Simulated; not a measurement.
# BeHO (doublet): PBE, BLYP, r2SCAN, B97M-V, PBE0, B3LYP, wB97M-V, B2PLYP over vertical spin and charge gaps, def2-QZVPP

Aim: run BeHO (doublet) with these functionals over vertical spin and charge gaps, and hold them against the top wave-function level at the same points.

The runs use an electronic-structure code, Gaussian basis; def2-QZVPP, all electrons in the functionals, frozen cores in the correlation of double hybrids and RPA.

Plan: PBE, BLYP, r2SCAN, B97M-V, PBE0, B3LYP, wB97M-V, B2PLYP, at charge 0, doublet; charge 0, quartet; charge 1, singlet; charge 1, triplet.

2 further runs of the same task are left out: 2 set aside as unsound or not needed.

## 1. The system

The geometry is a PBE0/def2-TZVP stationary point (not a proven minimum).

3 atoms, charge 0, spin multiplicity 2.

Atoms are counted from 1 here; the program's logs count them from 0.

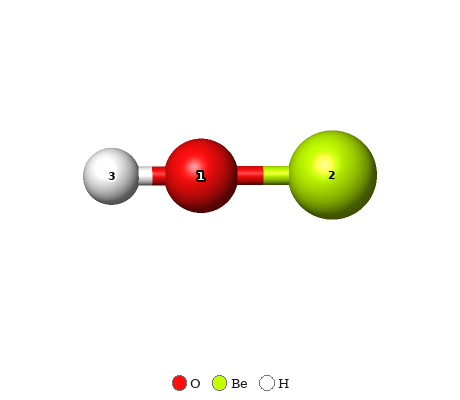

The geometry (oxygen red, beryllium green, hydrogen white); atoms are numbered from 1 in the order of the file.

No dispersion term is added; B97M-V, wB97M-V hold VV10 nonlocal correlation. B3LYP takes the VWN-RPA correlation.

The geometry shown and the zero of energy belong to the point charge 0, doublet. The yardstick, UCCSD(T), and other wave-function levels (R restricted, U unrestricted, valence and pair active spaces) come from earlier runs.

## 2. PBE, charge 0, doublet

in.yaml reads:

```yaml
crystal:
  periodic: [false, false, false]
  atoms:
    - {symbol: O, position_ang: [0.000000, 0.000000, 0.146067]}
    - {symbol: Be, position_ang: [0.000000, 0.000000, -1.235633]}
    - {symbol: H, position_ang: [0.000000, 0.000000, 1.089567]}
basis:
  gaussian: {orbitals: "def2-QZVPP.json"}
magnetization: {spin_polarized: true, initial_magnetization: 1}
hamiltonian: {xc: {name: PBE}}
output: {orbitals: {seedname: orbitals}}
```

Run with:

```console
> dft run in.yaml --threads 1 --pin off --events-out ev --progress --plain --max-ram 2393MiB
```

Standard output:

```text
Functional definition: PBE
  name "PBE"
  cite "Perdew, Burke & Ernzerhof, Phys. Rev. Lett. 77, 3865 (1996) doi:10.1103/PhysRevLett.77.3865"
  parent pbe
  parameter kappa = 0.804
  parameter beta = 0.06672455060314922
  exchange = pbe_x(kappa = kappa, mu = beta*pi^2/3)
  correlation = pbe_c(beta = beta)
408 factors; their error is unknown
mean field evaluation 1: about -2454.8020 eV, gradient 5.0e1 eV
mean field evaluation 2: about -2364.0163 eV, gradient 1.2e2 eV
mean field evaluation 4: about -2462.5275 eV, gradient 6.0e0 eV
mean field evaluation 8: about -2462.7079 eV, gradient 1.4e-2 eV
mean field -2462.70794994 eV, -90.5028478767 hartree, gradient 1.0e-5 eV, S^2 0.752172; 0 other end points of the search recorded, 0 dependent functions left out
reference -2462.70798811 eV, -90.5028492795 hartree; 7, 6 occupied and 116, 117 virtual orbitals, 408 factors
Total energy: -2462.70798811 eV, -90.5028492795 hartree
```

It took 1.7 s on 1 thread of Arm Neoverse V1, shared host.

From the report: ⟨S²⟩ of the determinant 0.752 (pure doublet: 0.75).

## 3. PBE, charge 0, quartet

Edit in.yaml of step 2 so:

```diff
@@ -8,3 +8,3 @@
   gaussian: {orbitals: "def2-QZVPP.json"}
-magnetization: {spin_polarized: true, initial_magnetization: 1}
+magnetization: {spin_polarized: true, initial_magnetization: 3}
 hamiltonian: {xc: {name: PBE}}
```

Launched as before.

Standard output, shortened:

```text
Functional definition: PBE
  name "PBE"
  cite "Perdew, Burke & Ernzerhof, Phys. Rev. Lett. 77, 3865 (1996) doi:10.1103/PhysRevLett.77.3865"
  parent pbe
[...]
408 factors; their error is unknown
[...]
mean field -2454.75031014 eV, -90.2104100080 hartree, gradient 8.6e-6 eV, S^2 3.751738; 15 other end points of the search recorded, 0 dependent functions left out
reference -2454.75034641 eV, -90.2104113412 hartree; 8, 5 occupied and 115, 118 virtual orbitals, 408 factors
Total energy: -2454.75034641 eV, -90.2104113412 hartree
```

It took 16 s on 1 thread of Arm Neoverse V1, shared host.

From the report: ⟨S²⟩ of the determinant 3.752 (pure quartet: 3.75).

From charge 0, doublet: +767.8 kJ/mol.

## 4. PBE, charge 1, singlet

Edit in.yaml of step 3 so:

```diff
@@ -8,3 +8,3 @@
   gaussian: {orbitals: "def2-QZVPP.json"}
-magnetization: {spin_polarized: true, initial_magnetization: 3}
+total_charge: 1
 hamiltonian: {xc: {name: PBE}}
```

The command is unchanged.

Standard output, shortened:

```text
Functional definition: PBE
  name "PBE"
  cite "Perdew, Burke & Ernzerhof, Phys. Rev. Lett. 77, 3865 (1996) doi:10.1103/PhysRevLett.77.3865"
  parent pbe
[...]
408 factors; their error is unknown
[...]
mean field -2454.39986771 eV, -90.1975314865 hartree, gradient 2.2e-5 eV, S^2 0.000000; 0 other end points of the search recorded, 0 dependent functions left out
reference -2454.39990382 eV, -90.1975328133 hartree; 6, 6 occupied and 117, 117 virtual orbitals, 408 factors
Total energy: -2454.39990382 eV, -90.1975328133 hartree
```

Wall time 0.94 s (1 thread of Arm Neoverse V1, shared host).

From charge 0, doublet: +801.6 kJ/mol.

## 5. PBE, charge 1, triplet

Edit in.yaml of step 4 so:

```diff
@@ -9,2 +9,3 @@
 total_charge: 1
+magnetization: {spin_polarized: true, initial_magnetization: 2}
 hamiltonian: {xc: {name: PBE}}
```

Same command.

Standard output, shortened:

```text
Functional definition: PBE
  name "PBE"
  cite "Perdew, Burke & Ernzerhof, Phys. Rev. Lett. 77, 3865 (1996) doi:10.1103/PhysRevLett.77.3865"
  parent pbe
[...]
408 factors; their error is unknown
[...]
mean field -2449.85371270 eV, -90.0304633711 hartree, gradient 1.7e-5 eV, S^2 2.001827; 2 other end points of the search recorded, 0 dependent functions left out
reference -2449.85375878 eV, -90.0304650648 hartree; 7, 5 occupied and 116, 118 virtual orbitals, 408 factors
Total energy: -2449.85375878 eV, -90.0304650648 hartree
```

It took 2.5 s on 1 thread of Arm Neoverse V1, shared host.

From the report: ⟨S²⟩ of the determinant 2.002 (pure triplet: 2.00).

From charge 0, doublet: +1240.2 kJ/mol.

## 6. BLYP, charge 0, doublet

in.yaml reads:

```yaml
crystal:
  periodic: [false, false, false]
  atoms:
    - {symbol: O, position_ang: [0.000000, 0.000000, 0.146067]}
    - {symbol: Be, position_ang: [0.000000, 0.000000, -1.235633]}
    - {symbol: H, position_ang: [0.000000, 0.000000, 1.089567]}
basis:
  gaussian: {orbitals: "def2-QZVPP.json"}
magnetization: {spin_polarized: true, initial_magnetization: 1}
hamiltonian: {xc: {name: BLYP}}
```

Same command.

Standard output, shortened:

```text
Functional definition: BLYP
  name "BLYP"
  cite "Becke, Phys. Rev. A 38, 3098 (1988) doi:10.1103/PhysRevA.38.3098"
  cite "Lee, Yang & Parr, Phys. Rev. B 37, 785 (1988) doi:10.1103/PhysRevB.37.785"
[...]
408 factors; their error is unknown
[...]
mean field -2465.42094787 eV, -90.6025487120 hartree, gradient 1.1e-5 eV, S^2 0.751134; 0 other end points of the search recorded, 0 dependent functions left out
reference -2465.42119251 eV, -90.6025577023 hartree; 7, 6 occupied and 116, 117 virtual orbitals, 408 factors
Total energy: -2465.42119251 eV, -90.6025577023 hartree
```

Run time: 1.9 s. Hardware: 1 thread of Arm Neoverse V1, shared host.

From the report: ⟨S²⟩ of the determinant 0.751 (pure doublet: 0.75).

## 7. BLYP, charge 0, quartet

Edit in.yaml of step 6 so:

```diff
@@ -8,3 +8,3 @@
   gaussian: {orbitals: "def2-QZVPP.json"}
-magnetization: {spin_polarized: true, initial_magnetization: 1}
+magnetization: {spin_polarized: true, initial_magnetization: 3}
 hamiltonian: {xc: {name: BLYP}}
```

The command is unchanged.

Standard output, shortened:

```text
Functional definition: BLYP
  name "BLYP"
  cite "Becke, Phys. Rev. A 38, 3098 (1988) doi:10.1103/PhysRevA.38.3098"
  cite "Lee, Yang & Parr, Phys. Rev. B 37, 785 (1988) doi:10.1103/PhysRevB.37.785"
[...]
408 factors; their error is unknown
[...]
mean field -2457.38582203 eV, -90.3072632836 hartree, gradient 1.6e-5 eV, S^2 3.751772; 15 other end points of the search recorded, 0 dependent functions left out
reference -2457.38607573 eV, -90.3072726071 hartree; 8, 5 occupied and 115, 118 virtual orbitals, 408 factors
Total energy: -2457.38607573 eV, -90.3072726071 hartree
```

Wall time 18 s (1 thread of Arm Neoverse V1, shared host).

From the report: ⟨S²⟩ of the determinant 3.752 (pure quartet: 3.75).

From charge 0, doublet: +775.3 kJ/mol.

## 8. BLYP, charge 1, singlet

Edit in.yaml of step 7 so:

```diff
@@ -8,3 +8,3 @@
   gaussian: {orbitals: "def2-QZVPP.json"}
-magnetization: {spin_polarized: true, initial_magnetization: 3}
+total_charge: 1
 hamiltonian: {xc: {name: BLYP}}
```

The command is unchanged.

Standard output, shortened:

```text
Functional definition: BLYP
  name "BLYP"
  cite "Becke, Phys. Rev. A 38, 3098 (1988) doi:10.1103/PhysRevA.38.3098"
  cite "Lee, Yang & Parr, Phys. Rev. B 37, 785 (1988) doi:10.1103/PhysRevB.37.785"
[...]
408 factors; their error is unknown
[...]
mean field -2457.20199901 eV, -90.3005079121 hartree, gradient 4.2e-5 eV, S^2 0.000000; 0 other end points of the search recorded, 0 dependent functions left out
reference -2457.20224498 eV, -90.3005169514 hartree; 6, 6 occupied and 117, 117 virtual orbitals, 408 factors
Total energy: -2457.20224498 eV, -90.3005169514 hartree
```

Wall time 1 s (1 thread of Arm Neoverse V1, shared host).

From charge 0, doublet: +793.0 kJ/mol.

## 9. BLYP, charge 1, triplet

Edit in.yaml of step 8 so:

```diff
@@ -9,2 +9,3 @@
 total_charge: 1
+magnetization: {spin_polarized: true, initial_magnetization: 2}
 hamiltonian: {xc: {name: BLYP}}
```

The command is unchanged.

Standard output, shortened:

```text
Functional definition: BLYP
  name "BLYP"
  cite "Becke, Phys. Rev. A 38, 3098 (1988) doi:10.1103/PhysRevA.38.3098"
  cite "Lee, Yang & Parr, Phys. Rev. B 37, 785 (1988) doi:10.1103/PhysRevB.37.785"
[...]
408 factors; their error is unknown
[...]
mean field -2452.64748098 eV, -90.1331324618 hartree, gradient 3.4e-5 eV, S^2 2.001777; 2 other end points of the search recorded, 0 dependent functions left out
reference -2452.64774552 eV, -90.1331421834 hartree; 7, 5 occupied and 116, 118 virtual orbitals, 408 factors
Total energy: -2452.64774552 eV, -90.1331421834 hartree
```

Run time: 2.7 s. Hardware: 1 thread of Arm Neoverse V1, shared host.

From the report: ⟨S²⟩ of the determinant 2.002 (pure triplet: 2.00).

From charge 0, doublet: +1232.5 kJ/mol.

## 10. r2SCAN, charge 0, doublet

Edit in.yaml of step 9 so:

```diff
@@ -8,4 +8,3 @@
   gaussian: {orbitals: "def2-QZVPP.json"}
-total_charge: 1
-magnetization: {spin_polarized: true, initial_magnetization: 2}
-hamiltonian: {xc: {name: BLYP}}
+magnetization: {spin_polarized: true, initial_magnetization: 1}
+hamiltonian: {xc: {name: r2SCAN}}
```

The command is unchanged.

Standard output, shortened:

```text
Functional definition: r2SCAN
  name "r2SCAN"
  cite "Furness, Kaplan, Ning, Perdew & Sun, J. Phys. Chem. Lett. 11, 8208 (2020) doi:10.1021/acs.jpclett.0c02405"
  cite "Furness, Kaplan, Ning, Perdew & Sun, J. Phys. Chem. Lett. 11, 9248 (2020) doi:10.1021/acs.jpclett.0c03077"
  parent r2scan
[...]
408 factors; their error is unknown
[...]
mean field -2464.49177022 eV, -90.5684020629 hartree, gradient 6.0e-5 eV, S^2 0.752994; 0 other end points of the search recorded, 0 dependent functions left out
reference -2464.49178764 eV, -90.5684027033 hartree; 7, 6 occupied and 116, 117 virtual orbitals, 408 factors
Total energy: -2464.49178764 eV, -90.5684027033 hartree
```

Run time: 3.3 s. Hardware: 1 thread of Arm Neoverse V1, shared host.

From the report: ⟨S²⟩ of the determinant 0.753 (pure doublet: 0.75).

## 11. r2SCAN, charge 0, quartet

Edit in.yaml of step 10 so:

```diff
@@ -8,3 +8,3 @@
   gaussian: {orbitals: "def2-QZVPP.json"}
-magnetization: {spin_polarized: true, initial_magnetization: 1}
+magnetization: {spin_polarized: true, initial_magnetization: 3}
 hamiltonian: {xc: {name: r2SCAN}}
```

Launched as before.

Standard output, shortened:

```text
Functional definition: r2SCAN
  name "r2SCAN"
  cite "Furness, Kaplan, Ning, Perdew & Sun, J. Phys. Chem. Lett. 11, 8208 (2020) doi:10.1021/acs.jpclett.0c02405"
  cite "Furness, Kaplan, Ning, Perdew & Sun, J. Phys. Chem. Lett. 11, 9248 (2020) doi:10.1021/acs.jpclett.0c03077"
  parent r2scan
[...]
408 factors; their error is unknown
[...]
mean field -2456.67999714 eV, -90.2813246973 hartree, gradient 5.1e-6 eV, S^2 3.753853; 9 other end points of the search recorded, 0 dependent functions left out
reference -2456.68001504 eV, -90.2813253552 hartree; 8, 5 occupied and 115, 118 virtual orbitals, 408 factors
Total energy: -2456.68001504 eV, -90.2813253552 hartree
```

It took 24 s on 1 thread of Arm Neoverse V1, shared host.

From the report: ⟨S²⟩ of the determinant 3.754 (pure quartet: 3.75).

From charge 0, doublet: +753.7 kJ/mol.

## 12. r2SCAN, charge 1, singlet

Edit in.yaml of step 11 so:

```diff
@@ -8,3 +8,3 @@
   gaussian: {orbitals: "def2-QZVPP.json"}
-magnetization: {spin_polarized: true, initial_magnetization: 3}
+total_charge: 1
 hamiltonian: {xc: {name: r2SCAN}}
```

Launched as before.

Standard output, shortened:

```text
Functional definition: r2SCAN
  name "r2SCAN"
  cite "Furness, Kaplan, Ning, Perdew & Sun, J. Phys. Chem. Lett. 11, 8208 (2020) doi:10.1021/acs.jpclett.0c02405"
  cite "Furness, Kaplan, Ning, Perdew & Sun, J. Phys. Chem. Lett. 11, 9248 (2020) doi:10.1021/acs.jpclett.0c03077"
  parent r2scan
[...]
408 factors; their error is unknown
[...]
mean field -2456.16417813 eV, -90.2623686984 hartree, gradient 2.2e-5 eV, S^2 0.000000; 0 other end points of the search recorded, 0 dependent functions left out
reference -2456.16418713 eV, -90.2623690291 hartree; 6, 6 occupied and 117, 117 virtual orbitals, 408 factors
Total energy: -2456.16418713 eV, -90.2623690291 hartree
```

Wall time 1.8 s (1 thread of Arm Neoverse V1, shared host).

From charge 0, doublet: +803.5 kJ/mol.

## 13. r2SCAN, charge 1, triplet

Edit in.yaml of step 12 so:

```diff
@@ -9,2 +9,3 @@
 total_charge: 1
+magnetization: {spin_polarized: true, initial_magnetization: 2}
 hamiltonian: {xc: {name: r2SCAN}}
```

The command is unchanged.

Standard output, shortened:

```text
Functional definition: r2SCAN
  name "r2SCAN"
  cite "Furness, Kaplan, Ning, Perdew & Sun, J. Phys. Chem. Lett. 11, 8208 (2020) doi:10.1021/acs.jpclett.0c02405"
  cite "Furness, Kaplan, Ning, Perdew & Sun, J. Phys. Chem. Lett. 11, 9248 (2020) doi:10.1021/acs.jpclett.0c03077"
  parent r2scan
[...]
408 factors; their error is unknown
[...]
mean field -2451.88448072 eV, -90.1050927195 hartree, gradient 4.2e-5 eV, S^2 2.003483; 0 other end points of the search recorded, 0 dependent functions left out
reference -2451.88449782 eV, -90.1050933478 hartree; 7, 5 occupied and 116, 118 virtual orbitals, 408 factors
Total energy: -2451.88449782 eV, -90.1050933478 hartree
```

It took 3.5 s on 1 thread of Arm Neoverse V1, shared host.

From the report: ⟨S²⟩ of the determinant 2.003 (pure triplet: 2.00).

From charge 0, doublet: +1216.4 kJ/mol.

## 14. B97M-V, charge 0, doublet

Edit in.yaml of step 13 so:

```diff
@@ -8,4 +8,3 @@
   gaussian: {orbitals: "def2-QZVPP.json"}
-total_charge: 1
-magnetization: {spin_polarized: true, initial_magnetization: 2}
-hamiltonian: {xc: {name: r2SCAN}}
+magnetization: {spin_polarized: true, initial_magnetization: 1}
+hamiltonian: {xc: {name: B97M-V}}
```

Launched as before.

Standard output, shortened:

```text
Functional definition: B97M-V
  name "B97M-V"
  cite "Mardirossian & Head-Gordon, J. Chem. Phys. 142, 074111 (2015) doi:10.1063/1.4907719"
  cite "Becke, J. Chem. Phys. 107, 8554 (1997) doi:10.1063/1.475007"
  cite "Vydrov & Van Voorhis, J. Chem. Phys. 133, 244103 (2010) doi:10.1063/1.3521275"
  # Of w^i u^j: cxij and so on, Table III.
[...]
  gx(w, u) = cx00 + cx01*u + cx02*u^2 + (cx10 + cx11*u)*w
[...]
  gos(w, u) = cos00 + cos01*u + cos03*u^3 + cos10*w + cos32*w^3*u^2
[...]
      + integral(e_c_pw_mod_opposite_spin*gos(b97_w_opposite, b97_u_opposite)) + vv10(b, c)
408 factors; their error is unknown
[...]
mean field -2465.49528920 eV, -90.6052807054 hartree, gradient 8.7e-5 eV, S^2 0.753201; 0 other end points of the search recorded, 0 dependent functions left out
reference -2465.49534342 eV, -90.6052826979 hartree; 7, 6 occupied and 116, 117 virtual orbitals, 408 factors
Total energy: -2465.49534342 eV, -90.6052826979 hartree
```

It took 6.5 s on 1 thread of Arm Neoverse V1, shared host.

From the report: ⟨S²⟩ of the determinant 0.753 (pure doublet: 0.75).

## 15. B97M-V, charge 0, quartet

Edit in.yaml of step 14 so:

```diff
@@ -8,3 +8,3 @@
   gaussian: {orbitals: "def2-QZVPP.json"}
-magnetization: {spin_polarized: true, initial_magnetization: 1}
+magnetization: {spin_polarized: true, initial_magnetization: 3}
 hamiltonian: {xc: {name: B97M-V}}
```

Same command.

Standard output, shortened:

```text
Functional definition: B97M-V
  name "B97M-V"
  cite "Mardirossian & Head-Gordon, J. Chem. Phys. 142, 074111 (2015) doi:10.1063/1.4907719"
  cite "Becke, J. Chem. Phys. 107, 8554 (1997) doi:10.1063/1.475007"
  cite "Vydrov & Van Voorhis, J. Chem. Phys. 133, 244103 (2010) doi:10.1063/1.3521275"
  # Of w^i u^j: cxij and so on, Table III.
[...]
  gx(w, u) = cx00 + cx01*u + cx02*u^2 + (cx10 + cx11*u)*w
[...]
  gos(w, u) = cos00 + cos01*u + cos03*u^3 + cos10*w + cos32*w^3*u^2
[...]
      + integral(e_c_pw_mod_opposite_spin*gos(b97_w_opposite, b97_u_opposite)) + vv10(b, c)
408 factors; their error is unknown
[...]
mean field -2457.66393834 eV, -90.3174838697 hartree, gradient 4.8e-6 eV, S^2 3.753171; 15 other end points of the search recorded, 0 dependent functions left out
reference -2457.66399009 eV, -90.3174857714 hartree; 8, 5 occupied and 115, 118 virtual orbitals, 408 factors
Total energy: -2457.66399009 eV, -90.3174857714 hartree
```

Wall time 62 s (1 thread of Arm Neoverse V1, shared host); peak memory 0.26 GiB.

From the report: ⟨S²⟩ of the determinant 3.753 (pure quartet: 3.75).

From charge 0, doublet: +755.6 kJ/mol.

## 16. B97M-V, charge 1, singlet

Edit in.yaml of step 15 so:

```diff
@@ -8,3 +8,3 @@
   gaussian: {orbitals: "def2-QZVPP.json"}
-magnetization: {spin_polarized: true, initial_magnetization: 3}
+total_charge: 1
 hamiltonian: {xc: {name: B97M-V}}
```

Launched as before.

Standard output, shortened:

```text
Functional definition: B97M-V
  name "B97M-V"
  cite "Mardirossian & Head-Gordon, J. Chem. Phys. 142, 074111 (2015) doi:10.1063/1.4907719"
  cite "Becke, J. Chem. Phys. 107, 8554 (1997) doi:10.1063/1.475007"
  cite "Vydrov & Van Voorhis, J. Chem. Phys. 133, 244103 (2010) doi:10.1063/1.3521275"
  # Of w^i u^j: cxij and so on, Table III.
[...]
  gx(w, u) = cx00 + cx01*u + cx02*u^2 + (cx10 + cx11*u)*w
[...]
  gos(w, u) = cos00 + cos01*u + cos03*u^3 + cos10*w + cos32*w^3*u^2
[...]
      + integral(e_c_pw_mod_opposite_spin*gos(b97_w_opposite, b97_u_opposite)) + vv10(b, c)
408 factors; their error is unknown
[...]
mean field -2457.38746071 eV, -90.3073235042 hartree, gradient 5.1e-5 eV, S^2 0.000000; 0 other end points of the search recorded, 0 dependent functions left out
reference -2457.38750781 eV, -90.3073252350 hartree; 6, 6 occupied and 117, 117 virtual orbitals, 408 factors
Total energy: -2457.38750781 eV, -90.3073252350 hartree
```

It took 3.2 s on 1 thread of Arm Neoverse V1, shared host.

From charge 0, doublet: +782.3 kJ/mol.

## 17. B97M-V, charge 1, triplet

Edit in.yaml of step 16 so:

```diff
@@ -9,2 +9,3 @@
 total_charge: 1
+magnetization: {spin_polarized: true, initial_magnetization: 2}
 hamiltonian: {xc: {name: B97M-V}}
```

Same command.

Standard output, shortened:

```text
Functional definition: B97M-V
  name "B97M-V"
  cite "Mardirossian & Head-Gordon, J. Chem. Phys. 142, 074111 (2015) doi:10.1063/1.4907719"
  cite "Becke, J. Chem. Phys. 107, 8554 (1997) doi:10.1063/1.475007"
  cite "Vydrov & Van Voorhis, J. Chem. Phys. 133, 244103 (2010) doi:10.1063/1.3521275"
  # Of w^i u^j: cxij and so on, Table III.
[...]
  gx(w, u) = cx00 + cx01*u + cx02*u^2 + (cx10 + cx11*u)*w
[...]
  gos(w, u) = cos00 + cos01*u + cos03*u^3 + cos10*w + cos32*w^3*u^2
[...]
      + integral(e_c_pw_mod_opposite_spin*gos(b97_w_opposite, b97_u_opposite)) + vv10(b, c)
408 factors; their error is unknown
[...]
mean field -2452.99344216 eV, -90.1458463009 hartree, gradient 6.2e-5 eV, S^2 2.003384; 0 other end points of the search recorded, 0 dependent functions left out
reference -2452.99350678 eV, -90.1458486754 hartree; 7, 5 occupied and 116, 118 virtual orbitals, 408 factors
Total energy: -2452.99350678 eV, -90.1458486754 hartree
```

Wall time 6.5 s (1 thread of Arm Neoverse V1, shared host).

From the report: ⟨S²⟩ of the determinant 2.003 (pure triplet: 2.00).

From charge 0, doublet: +1206.2 kJ/mol.

## 18. PBE0, charge 0, doublet

Edit in.yaml of step 17 so:

```diff
@@ -8,4 +8,4 @@
   gaussian: {orbitals: "def2-QZVPP.json"}
-total_charge: 1
-magnetization: {spin_polarized: true, initial_magnetization: 2}
-hamiltonian: {xc: {name: B97M-V}}
+magnetization: {spin_polarized: true, initial_magnetization: 1}
+hamiltonian: {xc: {name: PBE0}}
+output: {orbitals: {seedname: orbitals}}
```

The command is unchanged.

Standard output, shortened:

```text
Functional definition: PBE0
  name "PBE0"
  cite "Adamo & Barone, J. Chem. Phys. 110, 6158 (1999) doi:10.1063/1.478522"
  cite "Perdew, Burke & Ernzerhof, Phys. Rev. Lett. 77, 3865 (1996) doi:10.1103/PhysRevLett.77.3865"
  parent pbe
[...]
408 factors; their error is unknown
[...]
mean field -2462.81199461 eV, -90.5066714478 hartree, gradient 1.3e-5 eV, S^2 0.751734; 0 other end points of the search recorded, 0 dependent functions left out
reference -2462.81202373 eV, -90.5066725181 hartree; 7, 6 occupied and 116, 117 virtual orbitals, 408 factors
Total energy: -2462.81202373 eV, -90.5066725181 hartree
```

It took 1.8 s on 1 thread of Arm Neoverse V1, shared host.

From the report: ⟨S²⟩ of the determinant 0.752 (pure doublet: 0.75).

## 19. PBE0, charge 0, quartet

Edit in.yaml of step 18 so:

```diff
@@ -8,3 +8,3 @@
   gaussian: {orbitals: "def2-QZVPP.json"}
-magnetization: {spin_polarized: true, initial_magnetization: 1}
+magnetization: {spin_polarized: true, initial_magnetization: 3}
 hamiltonian: {xc: {name: PBE0}}
```

Same command.

Standard output, shortened:

```text
Functional definition: PBE0
  name "PBE0"
  cite "Adamo & Barone, J. Chem. Phys. 110, 6158 (1999) doi:10.1063/1.478522"
  cite "Perdew, Burke & Ernzerhof, Phys. Rev. Lett. 77, 3865 (1996) doi:10.1103/PhysRevLett.77.3865"
  parent pbe
[...]
408 factors; their error is unknown
[...]
mean field -2455.00980003 eV, -90.2199460856 hartree, gradient 2.2e-6 eV, S^2 3.752636; 6 other end points of the search recorded, 0 dependent functions left out
reference -2455.00983153 eV, -90.2199472433 hartree; 8, 5 occupied and 115, 118 virtual orbitals, 408 factors
Total energy: -2455.00983153 eV, -90.2199472433 hartree
```

Wall time 9.5 s (1 thread of Arm Neoverse V1, shared host).

From the report: ⟨S²⟩ of the determinant 3.753 (pure quartet: 3.75).

From charge 0, doublet: +752.8 kJ/mol.

(Part 1 of 2 ends here.)
